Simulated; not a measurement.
## Run report: HCl, geometry relaxation

- system: HCl
- method: RKS PBE0-D4/def2-TZVP

Figures and captions count atoms from 1; the log counts them from 0 in places.

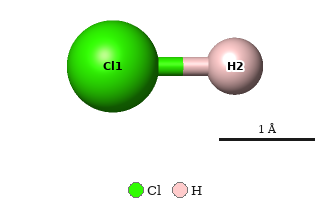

*The structure as given in the input (ball-and-stick view, seen on its broad side; atoms are numbered from 1 in the order of the input).*

Bond lengths as drawn: Cl–H 1.29 Å.

Input:
```yaml
crystal:
  periodic: [false, false, false]
  atoms:
    - {symbol: Cl, position_ang: [0.767549, -0.958772, -2.963248]}
    - {symbol: H, position_ang: [0.454003, 0.020145, -2.190555]}
basis:
  gaussian: {orbitals: def2-TZVP}
hamiltonian: {xc: pbe0, dispersion: d4}
relax: {f_tol: 0.005, max_steps: 200}
```

Run as:
```bash
dft run in.yaml --threads 4 --pin off --events-out ev --progress --plain --max-ram 9574MiB
```

What the program printed:
```
Functional definition: PBE0
  name "PBE0"
  cite "Adamo & Barone, J. Chem. Phys. 110, 6158 (1999) doi:10.1063/1.478522"
  cite "Perdew, Burke & Ernzerhof, Phys. Rev. Lett. 77, 3865 (1996) doi:10.1103/PhysRevLett.77.3865"
  parent pbe
  parameter a = 0.25
  parameter kappa = 0.804
  parameter beta = 0.06672455060314922
  exchange = (1 - a)*pbe_x(kappa = kappa, mu = beta*pi^2/3) + a*exact_x
  correlation = pbe_c(beta = beta)
312 factors; their error is unknown
mean field evaluation 1: about -12535.0587 eV, gradient 9.4e0 eV
mean field evaluation 2: about -12535.1392 eV, gradient 8.7e0 eV
mean field evaluation 4: about -12535.2770 eV, gradient 2.2e-1 eV
mean field evaluation 8: about -12535.3157 eV, gradient 5.7e-4 eV
mean field -12535.31565369 eV, -460.6643535311 hartree, gradient 4.2e-5 eV, S^2 0.000000; 0 other end points of the search recorded, 0 dependent functions left out
the calculation of the forces begins
reference -12535.31566907 eV, -460.6643540963 hartree; 9, 9 occupied and 34, 34 virtual orbitals, 312 factors
relax step   1: F+E_penalty+E_count = -12535.32023718 eV  Δ(F+E_penalty+E_count) = +0.000e0 eV  max|allowed force component| = 1.709e-1 eV/Å  Δτ_max = 0.0000 Å  (21 SCF iters, accepted)
these checks for a lower state are left out or cut short: starts, cluster_reference, orbital_swaps, neighbouring_geometries, increment
312 factors; their error is unknown
mean field evaluation 16: about -12535.3163 eV, gradient 9.5e-6 eV
mean field -12535.31632513 eV, -460.6643782060 hartree, gradient 9.9e-6 eV, S^2 0.000000; 0 other end points of the search recorded, 0 dependent functions left out
the calculation of the forces begins
reference -12535.31634049 eV, -460.6643787705 hartree; 9, 9 occupied and 34, 34 virtual orbitals, 312 factors
relax step   2: F+E_penalty+E_count = -12535.32090530 eV  Δ(F+E_penalty+E_count) = -6.681e-4 eV  max|allowed force component| = 6.975e-2 eV/Å  Δτ_max = 0.0021 Å  (25 SCF iters, accepted)
these checks for a lower state are left out or cut short: starts, cluster_reference, orbital_swaps, neighbouring_geometries, increment
312 factors; their error is unknown
mean field -12535.31645841 eV, -460.6643831041 hartree, gradient 1.0e-5 eV, S^2 0.000000; 0 other end points of the search recorded, 0 dependent functions left out
the calculation of the forces begins
reference -12535.31647376 eV, -460.6643836680 hartree; 9, 9 occupied and 34, 34 virtual orbitals, 312 factors
relax step   3: F+E_penalty+E_count = -12535.32103630 eV  Δ(F+E_penalty+E_count) = -1.310e-4 eV  max|allowed force component| = 8.115e-4 eV/Å  Δτ_max = 0.0014 Å  (25 SCF iters, accepted)
312 factors; their error is unknown
mean field evaluation 32: about -12535.1427 eV, gradient 8.7e0 eV
```

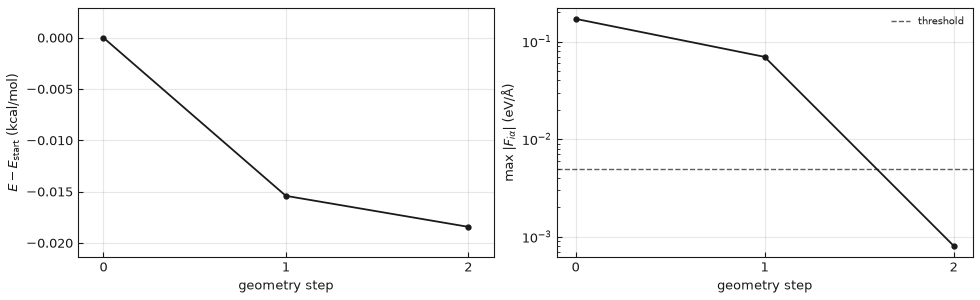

*Progress of the relaxation, step by step (the first geometry is step 0 here and step 1 in the log).*

After 2 geometry steps the energy has fallen by 0.02 kcal/mol. Largest force component: 0.17 eV/Å at the start, 0.00081 eV/Å at the end. The atoms keep their places after the best rigid fit (all moves are under 0.005 Å). Distances before and after: Cl1–H2 1.286 → 1.279 Å. (Atoms are counted from 1 in the order of the input.)

```
mean field -12535.31645841 eV, -460.6643831041 hartree, gradient 1.0e-5 eV, S^2 0.000000; 1 other end points of the search recorded, 0 dependent functions left out
the calculation of the forces begins
reference -12535.31647376 eV, -460.6643836680 hartree; 9, 9 occupied and 34, 34 virtual orbitals, 312 factors
Total energy: -12535.32105164 eV, -460.6645519020 hartree
Atom 0 at     0.766683    -0.956068    -2.961114 Å, force     0.000260    -0.000811    -0.000641 eV/Å
Atom 1 at     0.454869     0.017441    -2.192689 Å, force    -0.000260     0.000811     0.000641 eV/Å
Dipole moment:    -0.064031     0.199909     0.157795 e Å
```

Trajectory as extended XYZ (Å, eV, eV/Å), 3 frames, from step=1 to step=3:
```
2
Properties=species:S:1:pos:R:3:forces:R:3 step=1 energy=-12535.32024
Cl    0.7675   -0.9588   -2.9632   -0.0548   0.1709   0.1349
H     0.4540    0.0201   -2.1906    0.0548  -0.1709  -0.1349
2
Properties=species:S:1:pos:R:3:forces:R:3 step=2 energy=-12535.32091
Cl    0.7670   -0.9572   -2.9620   -0.0223   0.0697   0.0551
H     0.4545    0.0185   -2.1918    0.0223  -0.0697  -0.0551
2
Properties=species:S:1:pos:R:3:forces:R:3 step=3 energy=-12535.32104
Cl    0.7667   -0.9561   -2.9611    0.0003  -0.0008  -0.0006
H     0.4549    0.0174   -2.1927   -0.0003   0.0008   0.0006
```

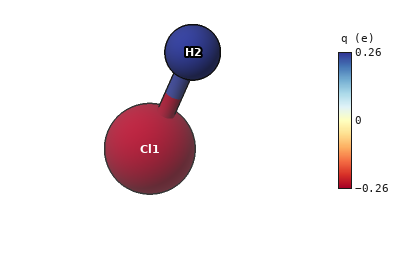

*Mulliken charges, as the colour of each atom (ball-and-stick view, seen at an oblique angle; atoms are numbered from 1 in the order of the input; Mulliken charges depend strongly on the basis).*

By element: Cl −0.25 and H +0.25 e.

Key numbers:

| quantity | value |
| --- | --- |
| outcome | converged |
| total energy | −12535.3211 eV |
| mean-field energy | −12535.3165 eV |
| dispersion energy | −0.0046 eV |
| SCF solution under orbital rotations | stable |
| largest force (length of the vector) at the end | 0.001 eV/Å |
| dipole moment | 1.26 D |
| hardware | 4 threads of Arm Neoverse V2, 23 GiB of memory available, shared host |
| peak memory | 0.48 GiB |

The PBE0-D4/def2-TZVP relaxation behind this (2 atoms in its input) took 0.45 s of wall time on 4 threads of Arm Neoverse V2. The machine was shared, so the time is rough. The program was a development build.
